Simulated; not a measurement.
# Spin waves in GaFe₃

GaFe₃ in the cubic space group Fm3̄m, a = 5.783 Å. Magnons computed with PBEsol, from exchange couplings between the atomic moments.

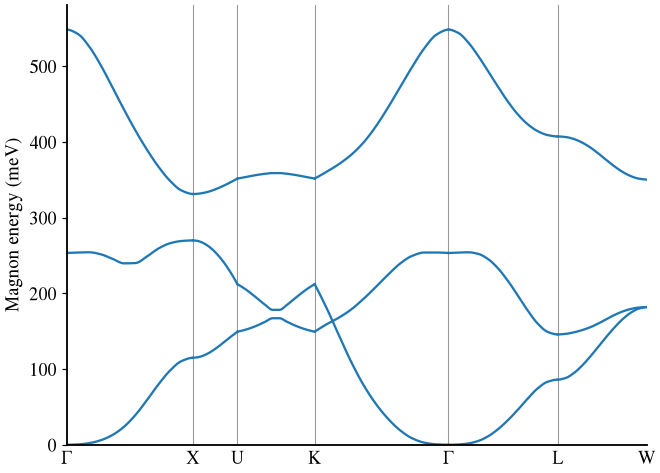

The order computed is ferromagnetic. It is the lowest of the few orders that were tried for this material, which needn't be the order found in nature. Three branches, one for each magnetic atom of the cell, reach up to 548.5 meV, at Γ. From Γ towards X the energy starts as the square of the wavevector, as it should in a ferromagnet. Spin–orbit coupling, which would open a small gap at Γ, and the damping by electron–hole excitations are left out. In a metal that damping can wash out the upper part of the spectrum.

Whether GaFe₃ takes this structure at room conditions isn't tested here.

Measured cost: 12 min on 4 threads of Arm Neoverse V1, shared host (SCF, exchange couplings and bands, from a saved state, PBEsol, spin-polarised, GaFe3, 4 atoms, k-mesh 12×12×12, cutoff 420 eV). The earlier runs whose files it reads are not counted.
